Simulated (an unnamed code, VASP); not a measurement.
# Al2O3 in two plane-wave programs

Wanted: the spread between two codes on one cell, functional and k mesh.

Calculated with the unnamed code; plane waves, with VASP 6.6.1 beside it; single point at LDA and dielectric response at LDA.

### 1. Starting point

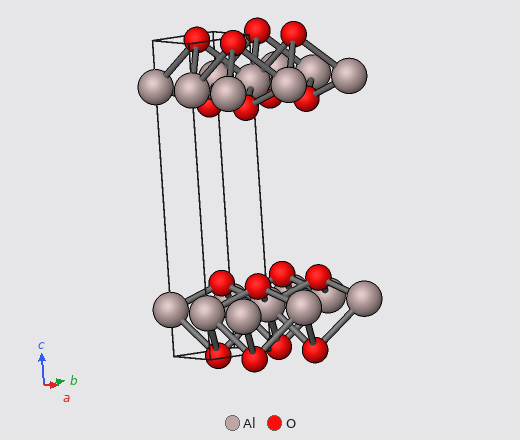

The cell as given, slightly off an axis (aluminium light grey, oxygen red). 2×2×1 cells are drawn. Some periodic images of atoms are drawn too.

### 2. VASP: single point, LDA

A single point gives forces, pressure and levels at one fixed geometry, so differences don't come from the geometry; what else differs is listed under the comparison.

Lines of VASP's logs that name or quote its potential files are left out.

File INCAR:

```
SYSTEM = Al2O3
PREC = Accurate
ENCUT = 420
EDIFF = 1E-08
NELM = 100
ISMEAR = 0
SIGMA = 0.01
LREAL = .FALSE.
ALGO = Normal
GGA = CA
NBANDS = 18
LORBIT = 11
LWAVE = .TRUE.
LCHARG = .FALSE.
KPAR = 4
```

File POSCAR:

```
Al2O3
1.0
    2.8843249483      0.0000000000      0.0000000000
   -1.4421624742      2.4978986780      0.0000000000
    0.0000000000      0.0000000000      9.3367544600
Al O
2 3
Direct
    0.0000000000      0.0000000000      0.8527330855
    0.0000000000      0.0000000000      0.1472669145
    0.3333333333      0.6666666667      0.7831730848
    0.6666666667      0.3333333333      0.0000000000
    0.3333333333      0.6666666667      0.2168269152
```

File KPOINTS:

```
Automatic mesh
0
Gamma
6 6 2
0 0 0
```

Potentials, in the order of the species: Al and O (PBE family, release 64).

On the command line:

```bash
$ mpirun -np 4 vasp_std
```

Numbers of over 12 decimals in the logs are rounded to 6 here.

Log:

```text
[banner, memory and clock lines left out]
running    4 mpi-ranks, on    1 nodes
 distrk:  each k-point on    1 cores,    4 groups
 distr:  one band on    1 cores,    1 groups

 POSCAR found type information on POSCAR AlO
 POSCAR found :  2 types and       5 ions
|                                                                             |
|               ----> ADVICE to this user running VASP <----                  |
|                                                                             |
|     You enforced a specific xc type in the INCAR file but a different       |
|     [... a line on the potential file left out ...]
|     I HOPE YOU KNOW WHAT YOU ARE DOING!                                     |
|                                                                             |

 LDA part: xc-table for (Slater(with rela. corr.)+CA(PZ))
 , standard interpolation
 POSCAR, INCAR and KPOINTS ok, starting setup
 FFT: planning ... GRIDC
 FFT: planning ... GRID_SOFT
 FFT: planning ... GRID
 WAVECAR not read
 entering main loop
       N       E                     dE             d eps       ncg     rms          rms(c)
DAV:   1     0.108826365397E+03    0.10883E+03   -0.11153E+04   504   0.101E+03
DAV:   2    -0.373979730051E+02   -0.14622E+03   -0.14283E+03   662   0.253E+02
DAV:   3    -0.444218325218E+02   -0.70239E+01   -0.70092E+01   644   0.617E+01
DAV:   4    -0.444894461758E+02   -0.67614E-01   -0.67598E-01   718   0.640E+00
DAV:   5    -0.444906125552E+02   -0.11664E-02   -0.11663E-02   664   0.754E-01    0.118E+01
DAV:   6    -0.403674167101E+02    0.41232E+01   -0.15290E+01   562   0.278E+01    0.412E+00
DAV:   7    -0.402767983432E+02    0.90618E-01   -0.45258E-01   662   0.473E+00    0.240E+00
DAV:   8    -0.402037974994E+02    0.73001E-01   -0.74479E-02   658   0.251E+00    0.741E-01
DAV:   9    -0.401900446118E+02    0.13753E-01   -0.17979E-02   672   0.116E+00    0.171E-01
DAV:  10    -0.401899011466E+02    0.14347E-03   -0.33409E-03   650   0.395E-01    0.135E-01
DAV:  11    -0.401907755929E+02   -0.87445E-03   -0.41584E-03   572   0.630E-01    0.869E-02
DAV:  12    -0.401910425403E+02   -0.26695E-03   -0.66780E-04   636   0.181E-01    0.539E-02
DAV:  13    -0.401911810566E+02   -0.13852E-03   -0.40157E-04   600   0.153E-01    0.263E-02
DAV:  14    -0.401911747833E+02    0.62733E-05   -0.60070E-05   680   0.764E-02    0.538E-03
DAV:  15    -0.401911767177E+02   -0.19344E-05   -0.81715E-06   648   0.206E-02    0.240E-03
DAV:  16    -0.401911775475E+02   -0.82982E-06   -0.67966E-07   608   0.667E-03    0.107E-03
DAV:  17    -0.401911775499E+02   -0.24093E-08   -0.13845E-07   664   0.352E-03    0.295E-04
DAV:  18    -0.401911775606E+02   -0.10695E-07   -0.21785E-08   592   0.112E-03    0.168E-04
DAV:  19    -0.401911775582E+02    0.24004E-08   -0.11081E-09   544   0.267E-04
   1 F= -.40191178E+02 E0= -.40191178E+02  d E =-.280870E-15
 writing wavefunctions
```

Parts of OUTCAR (step 2):

```text
ion  position               nearest neighbor table
   1  0.000  0.000  0.853-   3 1.79   3 1.79   3 1.79   4 2.16   4 2.16   4 2.16   2 2.75
   2  0.000  0.000  0.147-   5 1.79   5 1.79   5 1.79   4 2.16   4 2.16   4 2.16   1 2.75
   3  0.333  0.667  0.783-   1 1.79   1 1.79   1 1.79
   4  0.667  0.333  0.000-   1 2.16   2 2.16   1 2.16   2 2.16   1 2.16   2 2.16
   5  0.333  0.667  0.217-   2 1.79   2 1.79   2 1.79

  LATTYP: Found a hexagonal cell.
 ALAT       =     2.8843249483
 C/A-ratio  =     3.2370674689

 Subroutine GETGRP returns: Found 12 space group operations
 (whereof 12 operations were pure point group operations)

The static configuration has the point symmetry D_3h.

 Found     14 irreducible k-points:

   k-points           NKPTS =     14   k-points in BZ     NKDIM =     14   number of bands    NBANDS=     18

   dimension x,y,z NGX =    20 NGY =   20 NGZ =   64
   dimension x,y,z NGXF=    40 NGYF=   40 NGZF=  128

   ENCUT  =  420.0 eV  30.87 Ry    5.56 a.u.   4.82  4.82 15.60*2*pi/ulx,y,z

   NELECT =      24.0000    total number of electrons

 k-points in reciprocal lattice and weights: Automatic mesh
   0.00000000  0.00000000  0.00000000       0.014
   0.16666667  0.00000000  0.00000000       0.083
   0.33333333 -0.00000000  0.00000000       0.083
   0.50000000  0.00000000  0.00000000       0.042
   0.16666667  0.16666667  0.00000000       0.083
   0.33333333  0.16666667  0.00000000       0.167
   0.33333333  0.33333333  0.00000000       0.028
   0.00000000  0.00000000  0.50000000       0.014
   0.16666667  0.00000000  0.50000000       0.083
[...]
0.33333333  0.16666667  0.50000000       0.167
   0.33333333  0.33333333  0.50000000       0.028

 average (electrostatic) potential at core
       1 -76.3813       2 -76.3813       3 -71.9620       4 -72.6632       5 -71.9620

 E-fermi :   0.6566

 k-point     1 :       0.0000    0.0000    0.0000
  band No.  band energies     occupation
    ...
      8      -0.7753      2.00000
      9      -0.7753      2.00000
     10      -0.0582      2.00000
     11      -0.0582      2.00000
     12       0.3343      2.00000
     13       5.4029      0.00000
     14       7.9056      0.00000
     15       8.3355      0.00000
     16       9.6750      0.00000
     17      13.3543      0.00000
    ...

 k-point     2 :       0.1667    0.0000    0.0000
  band No.  band energies     occupation
    ...
      8      -1.3745      2.00000
      9      -0.9708      2.00000
     10      -0.4634      2.00000
     11      -0.1381      2.00000
     12       0.6035      2.00000
     13       6.7246      0.00000
     14       8.5584      0.00000
     15       9.1304      0.00000
     16      10.4943      0.00000
     17      12.9735      0.00000
    ...

 k-point     3 :       0.3333   -0.0000    0.0000
  band No.  band energies     occupation
    ...
      8      -1.9040      2.00000
      9      -1.3301      2.00000
     10      -0.3623      2.00000
     11      -0.1722      2.00000
     12       0.2913      2.00000
     13       8.1161      0.00000
     14       9.5979      0.00000
     15       9.7499      0.00000
     16      10.9804      0.00000
     17      11.9964      0.00000
    ...

  Total       -3.3562545     -3.3562545     -1.3161662      0.0000000     -0.0000000      0.0000000
  in kB      -79.9374943    -79.9374943    -31.3477493      0.0000000     -0.0000000      0.0000000
  external PRESSURE =     -63.7409126 kB  Pullay stress =       0.0000000 kB

  energy-cutoff  :      420.00
  volume of cell :       67.27
      direct lattice vectors                 reciprocal lattice vectors
     2.884324948  0.000000000  0.000000000     0.346701574  0.200168247  0.000000000
    -1.442162474  2.497898678  0.000000000     0.000000000  0.400336494  0.000000000
     0.000000000  0.000000000  9.336754460     0.000000000  0.000000000  0.107103598

 POSITION                                       TOTAL-FORCE (eV/Angst)
 -----------------------------------------------------------------------------------
      0.00000      0.00000      7.96176         0.000000     -0.000000      0.001623
      0.00000      0.00000      1.37500         0.000000     -0.000000     -0.001623
     -0.00000      1.66527      7.31229        -0.000000      0.000000     -0.010410
      1.44216      0.83263      0.00000         0.000000     -0.000000      0.000000
     -0.00000      1.66527      2.02446        -0.000000      0.000000      0.010410
 -----------------------------------------------------------------------------------
    total drift:                               -0.000001      0.000000     -0.000000

  FREE ENERGIE OF THE ION-ELECTRON SYSTEM (eV)
  ---------------------------------------------------
  free  energy   TOTEN  =       -40.1911775582 eV

  energy  without entropy=      -40.1911775582  energy(sigma->0) =      -40.19117756

 total charge
# of ion       s       p       d       tot
------------------------------------------
    1        0.324   0.410   0.000   0.734
    2        0.324   0.410   0.000   0.734
    3        1.558   3.637   0.000   5.195
    4        1.559   3.500   0.000   5.059
    5        1.558   3.637   0.000   5.195
--------------------------------------------------
tot          5.322  11.596   0.000  16.918

[... 3 further parts left out ...]
```

The run ends at a pressure of -6.37 GPa, with forces up to 0.010 eV/Å.

### 3. The unnamed code: single point, LDA

The unnamed code runs on its default PAW (the set named soft_2) files.

The same cell, functional (in two slightly different forms), mesh and smearing now go to the unnamed code, which takes its cutoff from its data sets.

File input.yaml:

```yaml
crystal:
  lattice:
    - [2.8843249483, 0.0, 0.0]
    - [-1.4421624742, 2.497898678, 0.0]
    - [0.0, 0.0, 9.33675446]
  atoms:
    - { symbol: Al, position: [0.0, 0.0, 0.8527330855] }
    - { symbol: Al, position: [0.0, 0.0, 0.1472669145] }
    - { symbol: O, position: [0.3333333333, 0.6666666667, 0.7831730848] }
    - { symbol: O, position: [0.6666666667, 0.3333333333, 0.0] }
    - { symbol: O, position: [0.3333333333, 0.6666666667, 0.2168269152] }
hamiltonian:
  xc: lda
  pseudopotentials: { kind: paw }
kpoints:
  mp_grid: { grid: [6, 6, 2] }
scf:
  occupations: { method: gaussian, width: 0.01 }
  n_extra_bands: 5
output:
  forces: true
  stress: true
  eigenvalues: true
```

On the command line:

```bash
$ dft run input.yaml --threads 2 --pin off --max-ram 4608MiB --backend cpu --events-out ev --progress --plain --runs-dir out
```

Log:

```text
scf.n_extra_bands = 5 over 12 filled bands (N_el = 24.0): the run solves 17 bands
Engine: dft, aarch64-unknown-linux-gnu
Pseudopotentials: kind: paw
Pseudopotential: Al, paw, valence charge 3, recommended cutoff 420 eV (normal), Al.paw
Pseudopotential: O, paw, valence charge 6, recommended cutoff 420 eV (normal), O.paw
Functional definition: SPW92
  exchange = slater_x
  correlation = pw_c
Crystal: 5 atoms, lattice volume = 67.269 Å³
Basis set: ecut = 420 eV, 1315 PW (Γ)
Bands: 17, of which v1, the nominal top of the filled ones, is band 12 counted from 1 (11 counted from 0)
Symmetry: 12 space group operations
Space group: P-6m2 (ITA 187), of the structure as read, at distance tolerance 4.1e-5 Å
k-points: 14 of 72 (time reversal used)
Non-local potential: Al, projectors of the file, l = 0: 2, l = 1: 2, l = 2: 1
Non-local potential: O, projectors of the file, l = 0: 2, l = 1: 2, l = 2: 1
PAW form: soft (Blöchl's): semilocal exchange-correlation on the pseudo side does not see the compensation charge
PAW frozen core: Al, regenerated for the run's functional, and the local potential with it (the file was generated under x = pbe(κ = 0.804, μ = 0.219515), c = pbe(β = 0.066725))
PAW frozen core: O, regenerated for the run's functional, and the local potential with it (the file was generated under x = pbe(κ = 0.804, μ = 0.219515), c = pbe(β = 0.066725))
PAW one-centre angular grid: Al, 110 points (default); XC on 64 Gauss nodes
PAW one-centre angular grid: O, 110 points (default); XC on 64 Gauss nodes
Initial density: superposition of atomic densities (neutral atoms: chi_scale 0, normalization atom), corrected by the library's trained network
Initial wavefunctions: pseudopotential atomic-orbital guess
Functional: x = slater, c = lda
SCF iter   1: F=—  HF=-2698.547006 eV  |F-HF|=—  |Δ(HF+E_count)|=         —  Δρ=1.32e-2  dr2=1.10e-1  ethr=1.77e-3  ⟨swp⟩=8.8  Hψ=1732  notcnv=0
preconditioner: auto → none  [insulator: Δε(μ)=4.723 eV  Ē_g=15.765 eV  σ=0.010 eV  W_gap=1.00  n_scr=6 (ndim 8)  ℏωp=22.2 eV  f_vac=0.294  D(μ)=0.00/eV (n_scr^D=0)  ε∞_Penn≈3.0]
SCF iter   2: F=—  HF=-2698.521670 eV  |F-HF|=—  |Δ(HF+E_count)|=   2.53e-2  Δρ=7.14e-3  dr2=2.02e-2  ethr=4.57e-4  ⟨swp⟩=3.3  Hψ=577  notcnv=0  defer=14
SCF iter   3: F=—  HF=-2698.516294 eV  |F-HF|=—  |Δ(HF+E_count)|=   5.38e-3  Δρ=1.50e-3  dr2=9.82e-4  ethr=8.43e-5  ⟨swp⟩=2.9  Hψ=449  notcnv=0  defer=14
SCF iter   4: F=—  HF=-2698.517490 eV  |F-HF|=—  |Δ(HF+E_count)|=   1.20e-3  Δρ=9.33e-4  dr2=4.97e-4  ethr=4.09e-6  ⟨swp⟩=4.4  Hψ=617  notcnv=0  defer=14
SCF iter   5: F=—  HF=-2698.517565 eV  |F-HF|=—  |Δ(HF+E_count)|=   7.53e-5  Δρ=1.42e-4  dr2=9.11e-6  ethr=2.07e-6  ⟨swp⟩=3.4  Hψ=446  notcnv=0  defer=14
SCF iter   6: F=—  HF=-2698.517573 eV  |F-HF|=—  |Δ(HF+E_count)|=   8.10e-6  Δρ=4.42e-5  dr2=9.31e-7  ethr=3.79e-8  ⟨swp⟩=3.1  Hψ=534  notcnv=0  defer=13
SCF iter   7: F=-2698.517575 eV  HF=-2698.517575 eV  |F-HF|=5.21e-8  |Δ(HF+E_count)|=   1.54e-6  Δρ=1.63e-5  dr2=9.63e-8  ethr=4.17e-10  ⟨swp⟩=12.6  Hψ=1393  notcnv=0
SCF 1 converged in 7 iterations: F = -2698.517575 eV  dr2 = 9.63e-8
  greatest PAW one-centre occupation: 0.856 electrons in one spin orbital (limit 2), on the O atom at site 4 (counted from 0), in its partial waves of l = 0
SCF converged after 7 iterations
Free energy (F): -2698.517575 eV
Harris-Foulkes:  -2698.517575 eV  (|F-HF|=5.21e-8)
Internal energy: -2698.517575 eV  (E = F + TS)
E sigma→0 (E₀):  -2698.517575 eV
Fermi energy:    4.022351 eV
--- Per-component energies (eV) ---
  E_band       = -108.952946
  E_kinetic    = 583.358676
  E_local      = -2704.727907  (includes V_loc(G=0)·N_el)
  E_nonlocal   = 169.611925
  E_hartree    = 1153.302715
  E_xc         = -300.201532
  E_vxc        = -343.582639  (∫ρ·V_xc dr)
  E_paw        = -1329.631292  (= ΣΔE_a)
  E_vpaw       = -120.235790  (= ΣTr[D̂ρ^β])
  E_aug_tail   = 0.007714  (compensation charges beyond the density's cutoff)
  E_ewald      = -270.640073
  E_core_change = 0.402198  (= ΣΔE_core)
  E_smearing   = -0.000000  (= −TS)
  E_closure    = 0.000000  (closes the sum)
  Σ components = -2698.517575   (vs F -2698.517575, Δ=0.00e0)
--- Forces (eV/Å), atoms counted from 1 ---
  atom   1  Al    -0.00000000    -0.00000000    -0.01228326
  atom   2  Al     0.00000000    -0.00000000     0.01228326
  atom   3  O      0.00000000     0.00000000     0.05659864
  atom   4  O      0.00000000    -0.00000000     0.00000000
  atom   5  O      0.00000000     0.00000000    -0.05659864
  max |Σ_I F_I| component: 2.96e-16 eV/Å
--- Stress (GPa, compression-positive) ---
       -6.568809      -0.000000       0.000000
        0.000000      -6.568809       0.000000
        0.000000       0.000000      -0.501212
  P = ⅓ Tr σ = -4.5463 GPa (-45.463 kbar)
--- Band table (eV; the first three rows and the last of 14) ---
  k-point 0: bands = [... 8 lower, 0.2250, 0.9830, 0.9830, 1.3581, 6.4233, 8.9047, 9.3159, 10.6772, ... 1 higher]
  k-point 1: bands = [... 8 lower, 0.2246, 0.9829, 0.9829, 1.3155, 6.5555, 8.5236, 9.3957, 11.0539, ... 1 higher]
  k-point 2: bands = [... 8 lower, 0.0317, 0.5573, 0.8968, 1.6214, 7.7431, 9.5556, 10.1104, 11.4990, ... 1 higher]
  k-point 13: bands = [... 8 lower, -1.2681, 0.3223, 0.4672, 1.6071, 11.0713, 11.2333, 12.4593, 13.6664, ... 1 higher]
```

The job ended after 1.1 s (2 threads of Arm Neoverse V1, shared host; peak memory 0.28 GiB; 1.9 s of CPU time).

The run ends at a pressure of -4.55 GPa, with forces up to 0.057 eV/Å.

### 4. Side by side

Known differences besides the PAW data sets themselves: the two LDA forms differ slightly; the unnamed code makes its cores anew for this functional, VASP keeps those of its PBE data sets. Total energies have different zeros and are not compared.

Compared:

```
              quantity  unnamed  VASP  difference
        pressure (GPa)   -4.55  -6.37       +1.83
gap on the k mesh (eV)   4.802  4.799      +0.002
```

At this near-relaxed geometry the largest component of a force difference is 67 meV/Å. The unnamed code's pressure holds a Pulay correction of 0.73 GPa; VASP's holds none.

### 5. What moves the difference

The difference is large enough to ask for its cause, so further runs change the set-up of one program at a time, as the table lists.

```
                                                           run  r.m.s. force difference (meV/Å)
                                                      as above                               25
cores kept as stored, as VASP does, whose cores stay as stored                               11
                            unnamed's all-electron LAPW method                               17
                     unnamed's larger PAW set (cutoff 1050 eV)                               17
                   norm-conserving potentials (cutoff 1143 eV)                               81
```

Wall times of the further runs, in the table's order: the unnamed code 1 s, the unnamed code 18 s, the unnamed code 4.3 s and the unnamed code 3.3 s, on 2 threads of Arm Neoverse V1, shared host.

(Continued in part 2 of 2.)

[Lines on the potential files, build, host, timing and source positions are cut from VASP's logs without a mark.]

[Logs are printed without paths, hosts, clocks, repeated set-up lines and the standing remarks that a program may print on its own settings, such as how far it seeks lower states.]

[Hosts, paths, dates, database ids (printed as entryN), source tags and the programs' standing remarks are cut or masked in the printed files.]
